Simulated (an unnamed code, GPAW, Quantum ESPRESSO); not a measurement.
**Bands by layer and vacuum level of monolayer HgIBr**

How far below the vacuum do the levels of monolayer HgIBr lie, and where along the normal do they sit? Spin–orbit coupling is left out of the bands unless a step names it.

Program: unnamed code, Quantum ESPRESSO 7.5 and GPAW 26.7.0. Level of theory: DFT, LDA, plane-wave PAW, default files, scalar-relativistic, in the first sound run; inputs show where later runs differ. Results are calculated unless marked as measured.

## Step 1: The starting structure

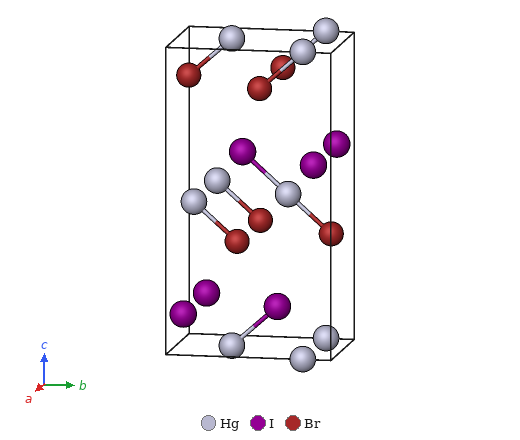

The cell as given, slightly off an axis (mercury light grey, iodine purple, bromine red). This picture shows the conventional cell, with its axes. Bonds to atoms that aren't drawn are left out. Some periodic images of atoms are drawn too.

## Step 2: The crystal that the slab is cut from

The crystal itself, as given and without relaxation, is the reference for what the surface changes.

Input file input.yaml:

```yaml
crystal:
  lattice:
    - [2.5180209688, -3.5630538295, 0.0]
    - [2.5180209688, 3.5630538295, 0.0]
    - [0.0, 0.0, 13.22607505]
  atoms:
    - { symbol: Hg, position: [0.82972436, 0.17027564, 0.99878171] }
    - { symbol: Hg, position: [0.17027564, 0.82972436, 0.49878171] }
    - { symbol: I, position: [0.89450345, 0.10549655, 0.36604035] }
    - { symbol: I, position: [0.10549655, 0.89450345, 0.86604035] }
    - { symbol: Br, position: [0.56817029, 0.43182971, 0.12317894] }
    - { symbol: Br, position: [0.43182971, 0.56817029, 0.62317894] }
kpoints:
  mp_grid: { grid: [8, 8, 2] }
scf:
  occupations: { method: fermi_dirac, width: 0.02 }
  n_extra_bands: 12
hamiltonian:
  xc: lda
  pseudopotentials: { kind: paw }
output:
  forces: true
  stress: true
  efg: { contact_densities: true }
  dos:
    projected: true
    de: 0.05
    e_range: [-30, 12]
    nscf_kmesh: { grid: [10, 10, 4] }
```

On the command line:

```sh
$ dft run input.yaml --threads 8 --pin off --max-ram 14336MiB --backend cpu --events-out ev --progress --plain --runs-dir out
```

Numbers of over 12 decimals in the logs are rounded to 6 here.

Log:

```text
scf.n_extra_bands = 12 over 44 filled bands (N_el = 88.0): the run solves 56 bands
I, Hg: output.efg is read without spin–orbit coupling, which moves field gradients at and beside such atoms by some per cent and up to a factor of two; PAW files take it under magnetization.noncollinear and magnetization.spin_orbit
Engine: dft, aarch64-unknown-linux-gnu
Pseudopotentials: kind: paw
Pseudopotential: Hg, paw, valence charge 20, recommended cutoff 420 eV (normal), Hg.paw
Pseudopotential: I, paw, valence charge 17, recommended cutoff 420 eV (normal), I.paw
Pseudopotential: Br, paw, valence charge 7, recommended cutoff 420 eV (normal), Br.paw
Functional definition: SPW92
  exchange = slater_x
  correlation = pw_c
Crystal: 6 atoms, lattice volume = 237.325 Å³
Basis set: ecut = 420 eV, 4659 PW (Γ)
Bands: 56, of which v1, the nominal top of the filled ones, is band 44 counted from 1 (43 counted from 0)
Symmetry: 4 space group operations
Space group: Cmc21 (ITA 36), of the structure as read, at distance tolerance 6.2e-5 Å
k-points: 42 of 128
Non-local potential: Hg, projectors of the file, l = 0: 3, l = 1: 2, l = 2: 2, l = 3: 1
Non-local potential: I, projectors of the file, l = 0: 2, l = 1: 2, l = 2: 2, l = 3: 2
Non-local potential: Br, projectors of the file, l = 0: 2, l = 1: 2, l = 2: 2
PAW form: soft (Blöchl's): semilocal exchange-correlation on the pseudo side does not see the compensation charge
PAW frozen core: Hg, regenerated for the run's functional, and the local potential with it (the file was generated under x = pbe(κ = 0.804, μ = 0.219515), c = pbe(β = 0.066725))
PAW frozen core: I, regenerated for the run's functional, and the local potential with it (the file was generated under x = pbe(κ = 0.804, μ = 0.219515), c = pbe(β = 0.066725))
PAW frozen core: Br, regenerated for the run's functional, and the local potential with it (the file was generated under x = pbe(κ = 0.804, μ = 0.219515), c = pbe(β = 0.066725))
PAW one-centre angular grid: Hg, 590 points (default); XC on 64 Gauss nodes
PAW one-centre angular grid: I, 590 points (default); XC on 64 Gauss nodes
PAW one-centre angular grid: Br, 110 points (default); XC on 64 Gauss nodes
Initial density: superposition of atomic densities (neutral atoms: chi_scale 0, normalization atom), corrected by the library's trained network
Initial wavefunctions: pseudopotential atomic-orbital guess
Functional: x = slater, c = lda
SCF iter   1: F=—  HF=-47145.916675 eV  |F-HF|=—  |Δ(HF+E_count)|=         —  Δρ=4.15e-3  dr2=2.41e-2  ethr=1.77e-3  ⟨swp⟩=8.9  Hψ=11374  notcnv=0  defer=28
preconditioner: auto → Resta (q_TF=auto, 2.312 Å⁻¹)  ε∞=3.5  [insulator: Δε(μ)=2.064 eV  Ē_g=11.100 eV  σ=0.020 eV  W_gap=1.00  n_scr=50 (ndim 8)  ℏωp=17.4 eV  f_vac=0.185  D(μ)=0.00/eV (n_scr^D=0)  ε∞_Penn≈3.5]
SCF iter   2: F=—  HF=-47145.915124 eV  |F-HF|=—  |Δ(HF+E_count)|=   1.55e-3  Δρ=2.24e-3  dr2=9.43e-3  ethr=2.74e-5  ⟨swp⟩=2.5  Hψ=4109  notcnv=0  defer=243
SCF iter   3: F=—  HF=-47145.913571 eV  |F-HF|=—  |Δ(HF+E_count)|=   1.55e-3  Δρ=6.66e-4  dr2=1.71e-3  ethr=1.07e-5  ⟨swp⟩=2.5  Hψ=2862  notcnv=0  defer=243
SCF iter   4: F=—  HF=-47145.913221 eV  |F-HF|=—  |Δ(HF+E_count)|=   3.49e-4  Δρ=1.78e-4  dr2=1.66e-4  ethr=1.94e-6  ⟨swp⟩=2.1  Hψ=3135  notcnv=0  defer=243
SCF iter   5: F=—  HF=-47145.913208 eV  |F-HF|=—  |Δ(HF+E_count)|=   1.32e-5  Δρ=5.25e-5  dr2=9.80e-6  ethr=1.88e-7  ⟨swp⟩=2.2  Hψ=2972  notcnv=0  defer=243
SCF iter   6: F=—  HF=-47145.913159 eV  |F-HF|=—  |Δ(HF+E_count)|=   4.92e-5  Δρ=1.73e-5  dr2=1.05e-6  ethr=1.11e-8  ⟨swp⟩=2.4  Hψ=3455  notcnv=0  defer=243
SCF iter   7: F=-47145.913160 eV  HF=-47145.913160 eV  |F-HF|=1.80e-8  |Δ(HF+E_count)|=   7.04e-7  Δρ=4.32e-6  dr2=8.37e-8  ethr=1.14e-10  ⟨swp⟩=12.0  Hψ=13459  notcnv=0
SCF 1 converged in 7 iterations: F = -47145.913160 eV  dr2 = 8.37e-8
  greatest PAW one-centre occupation: 1.000 electrons in one spin orbital (limit 2), on the I atom at site 3 (counted from 0), in its partial waves of l = 2
NSCF: frozen V_eff on 93 k-points
SCF converged after 7 iterations
Free energy (F): -47145.913160 eV
Harris-Foulkes:  -47145.913160 eV  (|F-HF|=1.80e-8)
Internal energy: -47145.913160 eV  (E = F + TS)
E sigma→0 (E₀):  -47145.913160 eV
Fermi energy:    4.358215 eV
--- Per-component energies (eV) ---
  E_band       = -2033.636346
  E_kinetic    = 1848.832631
  E_local      = -13542.360661  (includes V_loc(G=0)·N_el)
  E_nonlocal   = 133.583323
  E_hartree    = 6133.506485
  E_xc         = -1209.448711
  E_vxc        = -983.952798  (∫ρ·V_xc dr)
  E_paw        = -32950.948245  (= ΣΔE_a)
  E_vpaw       = -1756.754676  (= ΣTr[D̂ρ^β])
  E_aug_tail   = 0.001799  (compensation charges beyond the density's cutoff)
  E_ewald      = -7562.207420
  E_core_change = 3.127638  (= ΣΔE_core)
  E_smearing   = -0.000000  (= −TS)
  E_closure    = -0.000000  (closes the sum)
  Σ components = -47145.913160   (vs F -47145.913160, Δ=0.00e0)
--- Forces (eV/Å), atoms counted from 1 ---
  atom   1  Hg    -0.00000000     0.06758851    -0.02091598
  atom   2  Hg     0.00000000    -0.06758851    -0.02091598
  atom   3  I      0.00000000    -0.11375614     0.28755747
  atom   4  I     -0.00000000     0.11375614     0.28755747
  atom   5  Br     0.00000000    -0.23630397    -0.26656484
  atom   6  Br    -0.00000000     0.23630397    -0.26656484
  max |Σ_I F_I| component: 1.53e-4 eV/Å
--- Stress (GPa, compression-positive) ---
       -1.701717       0.000000       0.000000
        0.000000      -2.540885       0.000000
        0.000000       0.000000      -2.424185
  P = ⅓ Tr σ = -2.2223 GPa (-22.223 kbar)
--- PAW observables at the nuclei: V_zz in 10²¹ V/m², potentials from the cell's mean, atoms counted from 1 ---
  atom   1  Hg V_zz =   -41.009458   η = 0.0425   by run symmetry: allowed
            electrostatic potential = -16784.355579 V   contact ρ = 14075379.689921 e/Å³
  atom   2  Hg V_zz =   -41.009458   η = 0.0425   by run symmetry: allowed
            electrostatic potential = -16784.355579 V   contact ρ = 14075379.689921 e/Å³
  atom   3  I  V_zz =   +75.413636   η = 0.0299   by run symmetry: allowed
            electrostatic potential = -8885.579430 V   contact ρ = 1597670.096501 e/Å³
  atom   4  I  V_zz =   +75.413636   η = 0.0299   by run symmetry: allowed
            electrostatic potential = -8885.579430 V   contact ρ = 1597670.096501 e/Å³
  atom   5  Br V_zz =   +48.106284   η = 0.0253   by run symmetry: allowed
            electrostatic potential = -4906.476376 V   contact ρ = 291871.232925 e/Å³
  atom   6  Br V_zz =   +48.106284   η = 0.0253   by run symmetry: allowed
            electrostatic potential = -4906.476376 V   contact ρ = 291871.232925 e/Å³
--- Band table (eV; the first three rows and the last of 42) ---
  k-point 0: bands = [... 40 lower, 3.1910, 3.1982, 3.2800, 3.2837, 5.3614, 6.3872, 7.5289, 7.6457, ... 8 higher]
  k-point 1: bands = [... 40 lower, 3.1947, 3.1947, 3.2990, 3.2990, 5.8677, 5.8677, 7.6127, 7.6127, ... 8 higher]
  k-point 2: bands = [... 40 lower, 2.9324, 3.0321, 3.2461, 3.2872, 5.5963, 6.3704, 7.8358, 7.9576, ... 8 higher]
  k-point 41: bands = [... 40 lower, 2.7689, 2.7689, 2.8906, 2.8906, 5.7728, 5.7728, 8.1029, 8.1029, ... 8 higher]
```

The job ended after 21 s (8 threads of Arm Neoverse V2, shared host; peak memory 1.3 GiB; 2.6 min of CPU time).

In the SCF lines HF is the Harris–Foulkes energy and dr2 the Hartree energy of the density residual, in eV; the loop may stop once dr2 is under the threshold and the program's other checks hold. Hψ counts applications of the Hamiltonian.

This step gave:

- free energy: -47145.9132 eV
- Fermi energy: 4.358 eV
- symmetry operations: 4
- pressure: -2.222 GPa
- gap on the k-mesh: 2.062 eV
- zero of energy: valence-band maximum
- share of occupied states in no projected shell: 0.0076 of the occupied states in the window

The DOS has structure finer than the step of the table below, so its rows give means over 2 eV, whole bins alone (the curve runs from -15.3 to 8.14 eV). Peaks (eV: height): total -13.7: 30.8, -6.3: 26.0, -5.8: 44.5, -5.3: 46.9; Hg 5d -6.3: 19.8, -5.8: 42.5, -5.3: 46.5; Br 4p -6.3: 2.51, -3.6: 4.37, -1.8: 5.06, -0.9: 8.13; I 5p -3.6: 3.86, -1.9: 3.61, -0.2: 10.0, 2.7: 3.16; I 5s -11.5: 19.9.

* holds the states left over by the projection beside any projected weight of its own. Table of DOS by E, zero at the valence-band maximum; means over each step; 7 of 8 lines; values in states/eV/cell:

| E (eV) | total | Hg 5d | Br 4p | I 5p | I 5s | Hg 6s | Hg 6p* |
| --- | --- | --- | --- | --- | --- | --- | --- |
| -14 | 2.00 | 0.0534 | 0.00687 | 0.00274 | 0.00473 | 0.0721 | 6.2e-4 |
| -12 | 2.00 | 0.0574 | 0.00254 | 0.0111 | 1.85 | 0.0546 | 0.00506 |
| -10 | 0 | 0 | 0 | 0 | 0 | 0 | 0 |
| -8 | 0 | 0 | 0 | 0 | 0 | 0 | 0 |
| -6 | 10.00 | 9.28 | 0.301 | 0.223 | 0.0815 | 0.0340 | 0.0174 |
| -4 | 2.00 | 0.272 | 0.407 | 0.365 | 0.0284 | 0.897 | 0.00783 |
| -2 | 4.64 | 0.0819 | 2.64 | 1.75 | 0.00982 | 0.0191 | 0.131 |
| 0 | 5.36 | 0.180 | 2.11 | 2.98 | 0.00340 | 0.0476 | 0.0452 |
| 2 | 1.93 | 0.0543 | 0.420 | 0.532 | 0.0195 | 0.795 | 0.0829 |
| 4 | 0.961 | 0.00278 | 0.0213 | 0.0290 | 0.00129 | 0.0336 | 0.872 |
| 6 | 3.45 | 0.00184 | 0.0388 | 0.0472 | 4.2e-4 | 0.0116 | 3.35 |

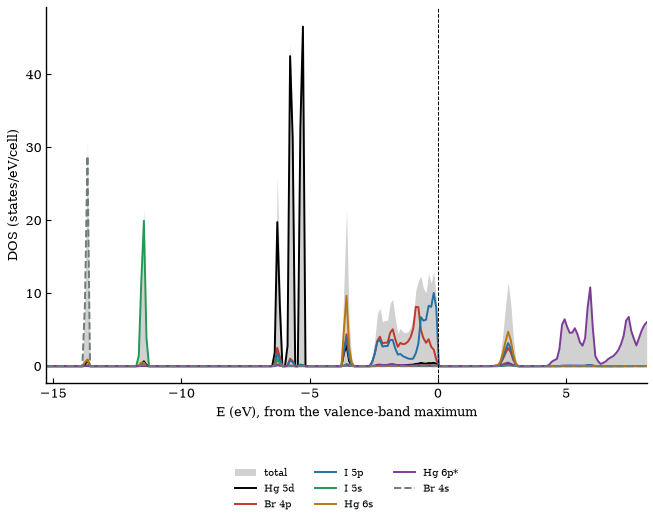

DOS against E.

This run's widths, added to any smearing of the DOS itself: Gaussian 0.1 eV, Lorentzian 0.2 eV plus 0.05 an eV of depth. The intensity by binding energy, zero at the valence-band maximum; values in % of the maximum within 13 eV:

| binding energy (eV) | 21.2 eV | 150 eV | 1486.7 eV | 5950 eV | 9251.7 eV |
| --- | --- | --- | --- | --- | --- |
| 0 | 43.6 | 19.0 | 11.8 | 13.0 | 14.7 |
| 2 | 61.9 | 26.7 | 14.4 | 13.5 | 14.7 |
| 4 | 11.7 | 9.20 | 7.48 | 8.11 | 8.99 |
| 6 | 63.6 | 64.1 | 62.0 | 62.3 | 62.8 |
| 8 | 2.38 | 2.71 | 2.34 | 2.46 | 2.61 |
| 10 | 0.725 | 2.41 | 1.33 | 1.85 | 2.41 |
| 12 | - | 10.1 | 4.32 | 7.27 | 10.4 |
| 14 | - | 18.9 | 6.96 | 10.5 | 14.2 |

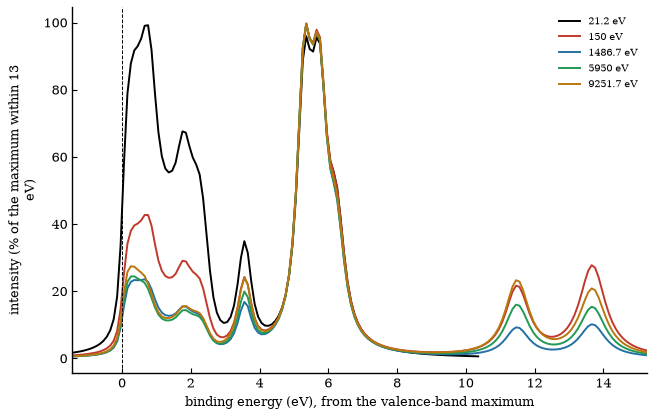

Intensity against binding energy.

Recipe: projected DOS times atomic cross section and asymmetry factor (unpolarised light, 60° from the beam), occupied states only, Fermi edge at 20 K, a Lorentzian width of 0.2 eV growing by 0.05 eV per eV of binding energy, and a resolution of 0.1 eV. Curves are cut 10 eV under the photon energy, above any shell that the free atom's threshold puts out of reach, or at the lower edge of the window: 10.4 eV at 21.2 eV, 15.3 eV at 150 eV, 15.3 eV at 1486.7 eV, 15.3 eV at 5950 eV and 15.3 eV at 9251.7 eV. Matrix elements of the solid and inelastic losses aren't modelled, nor non-dipole terms, which matter above 3 keV.

Share of each shell in the spectrum's area (%), by photon energy:

| shell | 21.2 eV | 150 eV | 1486.7 eV | 5950 eV | 9251.7 eV |
| --- | --- | --- | --- | --- | --- |
| Hg 6s | 0.3 | 1.1 | 0.9 | 2.0 | 2.9 |
| Hg 5d | 38.0 | 47.8 | 66.8 | 62.3 | 56.4 |
| I 5s | 0.0 | 8.5 | 4.7 | 8.0 | 10.9 |
| I 5p | 22.9 | 11.0 | 9.8 | 11.4 | 12.2 |
| Br 4s | 0.0 | 12.8 | 6.1 | 8.8 | 10.9 |
| Br 4p | 38.7 | 18.8 | 11.6 | 7.4 | 6.5 |

(Continued in part 2 of 9.)

[Logs are printed without paths, hosts, clocks, repeated set-up lines and the standing remarks that a program may print on its own settings, such as how far it seeks lower states.]

[Hosts, paths, dates, database ids (printed as entryN), source tags and the programs' standing remarks are cut or masked in the printed files.]

[Maps of the electrostatic potential energy from the unnamed code leave out the sawtooth potential of an applied field or a dipole correction, so their vacuum need not be flat; work functions include it.]
